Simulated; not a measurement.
# Optical response of a layer of CdCl2 (model structure)

Wanted: the polarisability per area and the absorbance of a CdCl2 (model structure) sheet. The cell was made here by substitution or stacking, whether or not such a phase is known.

Calculated with an electronic-structure code; DFT, PBE, plane-wave PAW, default files, scalar-relativistic, independent-particle optical response without local fields.

### 1. The structure

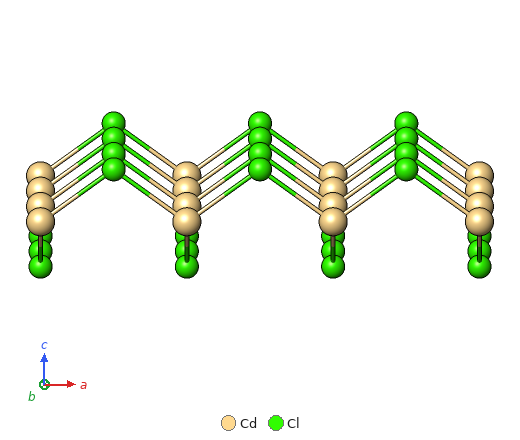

The cell as given, nearly edge on (cadmium orange, chlorine green). 3×3×1 cells are drawn. Some periodic images of atoms are drawn too.

The cell holds 3 atoms: 1 Cd and 2 Cl. Its edges and angles: a = 3.925 Å, b = 3.925 Å, c = 29.459 Å, α = 90.0°, β = 90.0°, γ = 90.0°. All Zn replaced by Cd in a single layer of ZnCl2. Vacuum lies along c. The height across the vacuum is the one that the program set for its solve, not the one typed.

### 2. Relaxation

The structure was built or cut out here, so it is relaxed before any spectrum is computed.

This step: DFT, PBE, plane-wave PAW, default files, scalar-relativistic, relaxation.

Input file input.yaml:

```yaml
crystal:
  lattice:
    - [3.92472393, 0.0, 0.0]
    - [0.0, 3.92472393, 0.0]
    - [0.0, 0.0, 18.6675]
  atoms:
    - { symbol: Cd, position: [0.0, 0.0, 0.5] }
    - { symbol: Cl, position: [0.5, 0.0, 0.57578716] }
    - { symbol: Cl, position: [0.0, 0.5, 0.42421284] }
  periodic: [true, true, false]
kpoints:
  mp_grid: { grid: [7, 7, 1] }
scf:
  occupations: { method: fermi_dirac, width: 0.05 }
hamiltonian:
  xc: pbe
  pseudopotentials: { kind: paw }
output:
  forces: true
  stress: true
relax:
  f_tol: 0.02
  max_steps: 50
  cell: {}
```

Launch:

```bash
$ dft run input.yaml --threads 4 --pin off --max-ram 8192MiB --backend cpu --events-out ev --progress --plain --runs-dir out
```

Numbers of over 12 decimals in the logs are rounded to 6 here.

Log:

```text
Warning: crystal.periodic: the lattice vector that does not repeat stood 0.000° off the slab's normal, 18.668 Å along it as the deck builds it. The run solves the slab on a vector along the normal, 29.459 Å long, with every atom where it was (on the deck's vector they left 15.84 Å outside them, and the widest stretch free of ions among them is 1.41 Å). A fractional position that the run reports is one of the run's ce [...]
crystal.periodic: the lattice vector that does not repeat stood 0.000° off the slab's normal, 18.668 Å along it as the deck builds it. The run solves the slab on a vector along the normal, 29.459 Å long, with every atom where it was (on the deck's vector they left 15.84 Å outside them, and the widest stretch free of ions among them is 1.41 Å). A fractional position that the run reports is one of the run's cell, which [...]
Engine: dft, x86_64-unknown-linux-gnu
Pseudopotentials: kind: paw
Pseudopotential: Cd, paw, valence charge 20, recommended cutoff 420 eV (normal), Cd.paw
Pseudopotential: Cl, paw, valence charge 7, recommended cutoff 420 eV (normal), Cl.paw
Functional definition: PBE
  parameter kappa = 0.804
  parameter beta = 0.066725
  exchange = pbe_x(kappa = kappa, mu = beta*pi^2/3)
  correlation = pbe_c(beta = beta)
Crystal: 3 atoms, lattice volume = 453.771 Å³
Basis set: ecut = 420 eV, 8963 PW (Γ), exchange–correlation on 54×54×400 points (8 copies of the dense FFT grid, shifted against one another)
Bands: 21, of which v1, the nominal top of the filled ones, is band 17 counted from 1 (16 counted from 0)
Symmetry: 8 space group operations
Space group: P-4m2 (ITA 115), of the structure as read, at distance tolerance 7.7e-5 Å
k-points: 10 of 49
Non-local potential: Cd, projectors of the file, l = 0: 3, l = 1: 2, l = 2: 2, l = 3: 1
Non-local potential: Cl, projectors of the file, l = 0: 2, l = 1: 2, l = 2: 2
PAW form: soft (Blöchl's): semilocal exchange-correlation on the pseudo side does not see the compensation charge
PAW one-centre angular grid: Cd, 590 points (default); XC on 64 Gauss nodes
PAW one-centre angular grid: Cl, 110 points (default); XC on 64 Gauss nodes
Initial density: superposition of atomic densities (neutral atoms: chi_scale 0, normalization atom), corrected by the library's trained network
Initial wavefunctions: pseudopotential atomic-orbital guess
Functional: x = pbe(κ = 0.804, μ = 0.219515), c = pbe(β = 0.066725)
SCF iter   1: F=—  HF=-10416.495017 eV  |F-HF|=—  |Δ(HF+E_count)|=         —  Δρ=3.91e-4  dr2=2.06e-3  ethr=1.77e-3  ⟨swp⟩=12.8  Hψ=1607  notcnv=0
preconditioner: auto → Resta (q_TF=auto, 1.771 Å⁻¹)  ε∞=1.5  [insulator: Δε(μ)=3.976 eV  Ē_g=12.380 eV  σ=0.050 eV  W_gap=1.00  n_scr=44 (ndim 8)  ℏωp=8.9 eV  f_vac=0.797  D(μ)=0.00/eV (n_scr^D=0)  ε∞_Penn≈1.5  vacuum switching on, ρ_ref=1.1e-2 e/Å³]
SCF iter   2: F=—  HF=-10416.497971 eV  |F-HF|=—  |Δ(HF+E_count)|=   2.95e-3  Δρ=2.94e-4  dr2=7.73e-4  ethr=6.05e-6  ⟨swp⟩=3.5  Hψ=634  notcnv=0
SCF iter   3: F=—  HF=-10416.498017 eV  |F-HF|=—  |Δ(HF+E_count)|=   4.61e-5  Δρ=1.18e-4  dr2=1.00e-4  ethr=2.27e-6  ⟨swp⟩=2.0  Hψ=301  notcnv=0
SCF iter   4: F=—  HF=-10416.498375 eV  |F-HF|=—  |Δ(HF+E_count)|=   3.58e-4  Δρ=5.38e-5  dr2=1.60e-5  ethr=2.95e-7  ⟨swp⟩=3.1  Hψ=455  notcnv=0
SCF iter   5: F=—  HF=-10416.498218 eV  |F-HF|=—  |Δ(HF+E_count)|=   1.56e-4  Δρ=1.72e-5  dr2=3.40e-6  ethr=4.71e-8  ⟨swp⟩=2.6  Hψ=396  notcnv=0
SCF iter   6: F=—  HF=-10416.498218 eV  |F-HF|=—  |Δ(HF+E_count)|=   4.27e-7  Δρ=6.44e-6  dr2=2.54e-7  ethr=1.00e-8  ⟨swp⟩=2.7  Hψ=350  notcnv=0
SCF iter   7: F=-10416.498218 eV  HF=-10416.498218 eV  |F-HF|=1.51e-8  |Δ(HF+E_count)|=   2.52e-8  Δρ=1.91e-6  dr2=2.75e-8  ethr=2.94e-10  ⟨swp⟩=6.0  Hψ=880  notcnv=0
SCF 1 converged in 7 iterations: F = -10416.498218 eV  dr2 = 2.75e-8
  greatest PAW one-centre occupation: 1.000 electrons in one spin orbital (limit 2), on the Cd atom at site 0 (counted from 0), in its partial waves of l = 0
relax step   1: F+E_penalty+E_count = -10416.49821786 eV  Δ(F+E_penalty+E_count) = +0.000e0 eV  max|allowed force component| = 8.314e-1 eV/Å  Δτ_max = 0.0000 Å  P = +2.542 N/m  Ω = 453.771 Å³  fix = [c, alpha, beta]  reactions: c +0.000 N/m  (7 SCF iters, dr2 threshold 1.00e-7 eV, accepted)
Crystal: 3 atoms, lattice volume = 462.763 Å³
Basis set: ecut = 420 eV, 9099 PW (Γ), exchange–correlation on 54×54×400 points (8 copies of the dense FFT grid, shifted against one another)
Initial density: handed on by an earlier stage of this run
Initial wavefunctions: those handed on with the density
iter 1 solved again at ethr=5.88e-5 eV; its pass at ethr=3.10e-3 eV (dr2=2.00e-2 eV) is discarded
SCF iter   1: F=—  HF=-10416.617066 eV  |F-HF|=—  |Δ(HF+E_count)|=         —  Δρ=1.66e-3  dr2=2.04e-2  ethr=5.88e-5  ⟨swp⟩=2.0  Hψ=1426  notcnv=0
preconditioner: auto → Resta (q_TF=auto, 1.766 Å⁻¹)  ε∞=1.5  [insulator: Δε(μ)=3.718 eV  Ē_g=12.022 eV  σ=0.050 eV  W_gap=1.00  n_scr=44 (ndim 8)  ℏωp=8.8 eV  f_vac=0.792  D(μ)=0.00/eV (n_scr^D=0)  ε∞_Penn≈1.5  vacuum switching on, ρ_ref=1.0e-2 e/Å³]
SCF iter   2: F=—  HF=-10416.611696 eV  |F-HF|=—  |Δ(HF+E_count)|=   5.37e-3  Δρ=7.92e-4  dr2=1.45e-3  ethr=5.88e-5  ⟨swp⟩=2.2  Hψ=308  notcnv=0
SCF iter   3: F=—  HF=-10416.611501 eV  |F-HF|=—  |Δ(HF+E_count)|=   1.95e-4  Δρ=3.37e-4  dr2=2.72e-4  ethr=4.26e-6  ⟨swp⟩=2.4  Hψ=345  notcnv=0
SCF iter   4: F=—  HF=-10416.611367 eV  |F-HF|=—  |Δ(HF+E_count)|=   1.35e-4  Δρ=5.86e-5  dr2=9.07e-6  ethr=7.99e-7  ⟨swp⟩=2.1  Hψ=338  notcnv=0
SCF iter   5: F=—  HF=-10416.611370 eV  |F-HF|=—  |Δ(HF+E_count)|=   3.61e-6  Δρ=1.54e-5  dr2=6.96e-7  ethr=2.67e-8  ⟨swp⟩=3.1  Hψ=393  notcnv=0
SCF iter   6: F=-10416.611371 eV  HF=-10416.611371 eV  |F-HF|=2.45e-8  |Δ(HF+E_count)|=   4.30e-7  Δρ=3.85e-6  dr2=4.54e-8  ethr=8.82e-10  ⟨swp⟩=6.1  Hψ=888  notcnv=0
SCF 2 converged in 6 iterations: F = -10416.611371 eV  dr2 = 4.54e-8
relax step   2: F+E_penalty+E_count = -10416.61137063 eV  Δ(F+E_penalty+E_count) = -1.132e-1 eV  max|allowed force component| = 4.609e-2 eV/Å  Δτ_max = 0.1003 Å  P = +0.542 N/m  Ω = 462.763 Å³  energy of the carried Pulay correction = -2.532e-4 eV  fix = [c, alpha, beta]  reactions: c +0.000 N/m  (6 SCF iters, dr2 threshold 3.00e-7 eV, accepted)
Crystal: 3 atoms, lattice volume = 468.801 Å³
Basis set: ecut = 420 eV, 9179 PW (Γ), exchange–correlation on 54×54×400 points (8 copies of the dense FFT grid, shifted against one another)
iter 1 solved again at ethr=3.39e-7 eV; its pass at ethr=3.10e-3 eV (dr2=1.15e-4 eV) is discarded
SCF iter   1: F=—  HF=-10416.616523 eV  |F-HF|=—  |Δ(HF+E_count)|=         —  Δρ=1.57e-4  dr2=1.52e-4  ethr=3.39e-7  ⟨swp⟩=4.4  Hψ=1598  notcnv=0
preconditioner: auto → Resta (q_TF=auto, 1.762 Å⁻¹)  ε∞=1.5  [insulator: Δε(μ)=3.648 eV  Ē_g=12.021 eV  σ=0.050 eV  W_gap=1.00  n_scr=44 (ndim 8)  ℏωp=8.7 eV  f_vac=0.793  D(μ)=0.00/eV (n_scr^D=0)  ε∞_Penn≈1.5  vacuum switching on, ρ_ref=1.0e-2 e/Å³]
SCF iter   2: F=—  HF=-10416.616525 eV  |F-HF|=—  |Δ(HF+E_count)|=   2.10e-6  Δρ=7.73e-5  dr2=2.69e-5  ethr=3.39e-7  ⟨swp⟩=2.0  Hψ=264  notcnv=0
SCF iter   3: F=—  HF=-10416.616530 eV  |F-HF|=—  |Δ(HF+E_count)|=   5.75e-6  Δρ=2.75e-5  dr2=4.93e-6  ethr=7.92e-8  ⟨swp⟩=2.5  Hψ=338  notcnv=0
SCF iter   4: F=-10416.616531 eV  HF=-10416.616531 eV  |F-HF|=5.55e-8  |Δ(HF+E_count)|=   3.90e-7  Δρ=8.04e-6  dr2=2.26e-7  ethr=8.82e-10  ⟨swp⟩=4.9  Hψ=1132  notcnv=0
SCF 3 converged in 4 iterations: F = -10416.616531 eV  dr2 = 2.26e-7
relax step   3: F+E_penalty+E_count = -10416.61653082 eV  Δ(F+E_penalty+E_count) = -5.160e-3 eV  max|allowed force component| = 1.098e-2 eV/Å  Δτ_max = 0.0035 Å  P = +0.312 N/m  Ω = 468.801 Å³  energy of the carried Pulay correction = -4.204e-4 eV  fix = [c, alpha, beta]  reactions: c +0.000 N/m  (4 SCF iters, dr2 threshold 3.00e-7 eV, accepted)
[...]
relax step   4: F+E_penalty+E_count = -10416.62228833 eV  Δ(F+E_penalty+E_count) = -5.758e-3 eV  max|allowed force component| = 4.987e-2 eV/Å  Δτ_max = 0.0258 Å  P = -0.015 N/m  Ω = 483.593 Å³  energy of the carried Pulay correction = -8.210e-4 eV  fix = [c, alpha, beta]  reactions: c -0.000 N/m  (6 SCF iters, dr2 threshold 1.48e-7 eV, accepted)
[...]
relax step   5: F+E_penalty+E_count = -10416.62304308 eV  Δ(F+E_penalty+E_count) = -7.547e-4 eV  max|allowed force component| = 2.613e-2 eV/Å  Δτ_max = 0.0153 Å  P = -0.040 N/m  Ω = 488.430 Å³  energy of the carried Pulay correction = -9.493e-4 eV  fix = [c, alpha, beta]  reactions: c -0.000 N/m  (5 SCF iters, dr2 threshold 1.55e-7 eV, accepted)
[...]
relax step   6: F+E_penalty+E_count = -10416.62317175 eV  Δ(F+E_penalty+E_count) = -1.287e-4 eV  max|allowed force component| = 9.239e-4 eV/Å  Δτ_max = 0.0067 Å  P = +0.008 N/m  Ω = 489.123 Å³  energy of the carried Pulay correction = -9.675e-4 eV  fix = [c, alpha, beta]  reactions: c +0.000 N/m  (5 SCF iters, dr2 threshold 4.27e-8 eV, accepted)
Basis set: ecut = 420 eV, 9611 PW (Γ), exchange–correlation on 60×60×400 points (8 copies of the dense FFT grid, shifted against one another)
Initial wavefunctions: pseudopotential atomic-orbital guess (no wavefunctions were taken with the density)
iter 1 solved again at ethr=5.60e-6 eV; its pass at ethr=3.10e-3 eV (dr2=1.90e-3 eV) is discarded
SCF iter   1: F=—  HF=-10416.623881 eV  |F-HF|=—  |Δ(HF+E_count)|=         —  Δρ=5.23e-5  dr2=2.24e-6  ethr=5.60e-6  ⟨swp⟩=3.9  Hψ=2168  notcnv=0
eigensolver tolerance schedule: the retry pair's looser diagonalisation over-reported the residual by 848.18 of it (diagonalisation noise at an unbounded share of the residual, at the tolerance the schedule requests for it); recorded, not acted on — ethr = c·dr2/N_el stays at c = 1.0e-1
preconditioner: auto → Resta (q_TF=auto, 1.749 Å⁻¹)  ε∞=1.5  [insulator: Δε(μ)=3.645 eV  Ē_g=11.984 eV  σ=0.050 eV  W_gap=1.00  n_scr=44 (ndim 8)  ℏωp=8.6 eV  f_vac=0.797  D(μ)=0.00/eV (n_scr^D=0)  ε∞_Penn≈1.5  vacuum switching on, ρ_ref=1.0e-2 e/Å³]
SCF iter   2: F=—  HF=-10416.623995 eV  |F-HF|=—  |Δ(HF+E_count)|=   1.14e-4  Δρ=2.34e-5  dr2=5.31e-7  ethr=6.59e-9  ⟨swp⟩=3.7  Hψ=528  notcnv=0
SCF iter   3: F=—  HF=-10416.624020 eV  |F-HF|=—  |Δ(HF+E_count)|=   2.45e-5  Δρ=6.40e-6  dr2=5.78e-8  ethr=1.56e-9  ⟨swp⟩=2.1  Hψ=315  notcnv=0
SCF iter   4: F=—  HF=-10416.624023 eV  |F-HF|=—  |Δ(HF+E_count)|=   3.04e-6  Δρ=1.15e-6  dr2=3.67e-9  ethr=1.70e-10  ⟨swp⟩=3.2  Hψ=466  notcnv=0
SCF iter   5: F=—  HF=-10416.624023 eV  |F-HF|=—  |Δ(HF+E_count)|=   1.40e-7  Δρ=3.88e-7  dr2=2.25e-10  ethr=1.08e-11  ⟨swp⟩=3.2  Hψ=376  notcnv=0
SCF iter   6: F=-10416.624023 eV  HF=-10416.624023 eV  |F-HF|=1.18e-9  |Δ(HF+E_count)|=   4.03e-8  Δρ=6.35e-8  dr2=1.68e-11  ethr=1.00e-12  ⟨swp⟩=6.7  Hψ=1341  notcnv=0
SCF 7 converged in 6 iterations: F = -10416.624023 eV  dr2 = 1.68e-11
relax step   7: F+E_penalty+E_count = -10416.62402287 eV  Δ(F+E_penalty+E_count) = -8.511e-4 eV  max|allowed force component| = 8.579e-4 eV/Å  Δτ_max = 0.0000 Å  P = +0.004 N/m  Ω = 489.123 Å³  fix = [c, alpha, beta]  reactions: c +0.000 N/m  stress off target by 4.50e-3 N/m on what of the cell is left free  SCF on the basis re-selected at this cell (its energy is not comparable with the rows above)  (6 SCF iters)
basis re-selected at this cell: Δ(F+E_penalty+E_count) = -8.511e-4 eV, ΔP = -0.003 N/m vs the last step (what re-selecting the basis moved, of the pressure what is left beyond the Pulay correction that the steps carried, after the strain that the cell walked since its last selection, with what the two solves' SCF thresholds leave and, on support functions, any second-order correction that the steps lacked; it is no measure of the basis error at this ecutwfc). The dense FFT grid was sized anew with the basis: this SCF ran on 30×30×200 points, the steps before it on 27×27×200, so part of this shift can come from that change (see relax.cell in the input reference). [rest of the remark cut]
SCF converged after 6 iterations
Free energy (F): -10416.624023 eV
Harris-Foulkes:  -10416.624023 eV  (|F-HF|=1.18e-9)
Internal energy: -10416.624023 eV  (E = F + TS)
E sigma→0 (E₀):  -10416.624023 eV
Fermi energy:    -6.078289 eV
--- Per-component energies (eV) ---
  E_band       = -964.097903
  E_kinetic    = 824.953088
  E_local      = -43500.391055  (includes V_loc(G=0)·N_el)
  E_nonlocal   = 91.934450
  E_hartree    = 21309.311857
  E_xc         = -389.204854
  E_vxc        = -463.192884  (∫ρ·V_xc dr)
  E_paw        = -5403.216876  (= ΣΔE_a)
  E_vpaw       = -536.025434  (= ΣTr[D̂ρ^β])
  E_aug_tail   = 0.000195  (compensation charges beyond the density's cutoff)
  E_ewald      = 16649.989173
  E_smearing   = -0.000000  (= −TS)
  E_closure    = 0.000000  (closes the sum)
  Σ components = -10416.624023   (vs F -10416.624023, Δ=0.00e0)
--- Forces (eV/Å), atoms counted from 1 ---
  atom   1  Cd    -0.00000000     0.00000000     0.00000000
  atom   2  Cl     0.00000000    -0.00000000     0.00085786
  atom   3  Cl     0.00000000    -0.00000000    -0.00085786
  max |Σ_I F_I| component: 7.42e-17 eV/Å
--- 2D stress c σ (N/m, compression-positive) ---
        0.004499      -0.000000      -0.000000
       -0.000000       0.004499       0.000000
       -0.000000       0.000000       0.000000
  P = ½ c Tr σ = 0.0045 N/m
--- Relaxed structure (6 steps of the walk, 6 accepted, 1 SCFs on fresh bases) ---
  F+E_penalty+E_count = -10416.62402287 eV   max|allowed force component| = 8.579e-4 eV/Å   (the final SCF, on the basis selected at the relaxed cell)
  cell:  # Å, volume = 489.1229 Å³
    - [4.074739, 0, 0]
    - [0, 4.074739, 0.0]
    - [0, 0.0, 29.4590272372]
  atoms:
    - { symbol: Cd, position: [0, 0, 0.316838] }
    - { symbol: Cl, position: [0.5, 0, 0.366521] }
    - { symbol: Cl, position: [0, 0.5, 0.267156] }
```

Run time: 20 s. Hardware: 4 threads of AMD EPYC 7R43, shared host; peak memory 0.73 GiB; 67 s of CPU time.

With the open boundary the program solves in a cell lengthened to 29.5 Å along the normal; volumes below are of that cell.

Step by step:

| step | energy less that of the first step (eV) | largest force component (eV/Å) | volume (Å³) |
| --- | --- | --- | --- |
| 1 | 0.0000 | 0.8314 | 453.77 |
| 2 | -0.1132 | 0.0461 | 462.76 |
| 3 | -0.1183 | 0.0110 | 468.80 |
| 4 | -0.1241 | 0.0499 | 483.59 |
| 5 | -0.1248 | 0.0261 | 488.43 |
| 6 | -0.1250 | 0.0009 | 489.12 |
| 7* | -0.1258 | 0.0009 | 489.12 |

Relaxation steps marked * repeat the geometry before them on a plane-wave basis chosen anew for their cell, so energy and pressure can jump there.

Forces are held to the 8 operations that the run works with; a distortion that breaks them can't arise in this run.

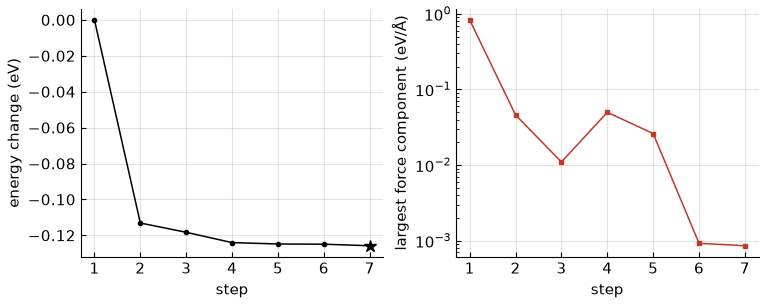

Energy and largest force along the relaxation. Stars mark steps on a basis chosen anew.

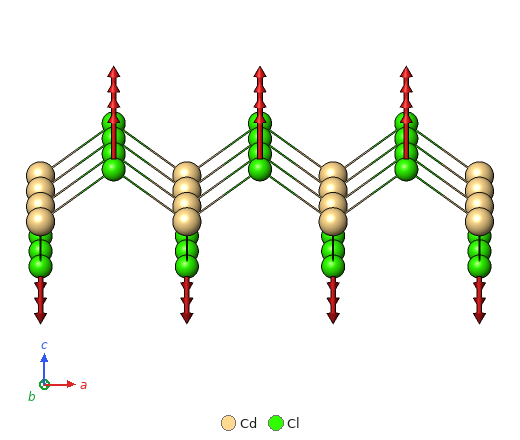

Displacements in the relaxation, exaggerated, measured against the changing cell; the longest in the cell stands for 0.05 Å. 3×3×1 cells are drawn. Some periodic images of atoms are drawn too.

| cell as run | before | after | change |
| --- | --- | --- | --- |
| a (Å) | 3.925 | 4.075 | +3.8 % |
| b (Å) | 3.925 | 4.075 | +3.8 % |

The atoms that moved most (Å, along periodic axes as changes of fractional coordinates times the final cell, across vacuum about the mean position):

| atom | dx | dy | dz | length |
| --- | --- | --- | --- | --- |
| Cl3 | 0.000 | 0.000 | -0.049 | 0.049 |
| Cl2 | 0.000 | 0.000 | 0.049 | 0.049 |

Final coordinates:

```
Cd Cl
1.0
     4.07474    0.00000    0.00000
     0.00000    4.07474    0.00000
     0.00000    0.00000   29.45903
Cd Cl
1 2
Cartesian
  0.0000 0.0000 9.3338
  2.0374 0.0000 10.7973
  0.0000 2.0374 7.8702
```

The relaxation ends with a largest force component of 8.6e-4 eV/Å.

[end of part 1 of 2]

[Logs are printed without paths, hosts, clocks, repeated set-up lines and the standing remarks that a program may print on its own settings, such as how far it seeks lower states.]

[Hosts, paths, dates, database ids (printed as entryN), source tags and the programs' standing remarks are cut or masked in the printed files.]
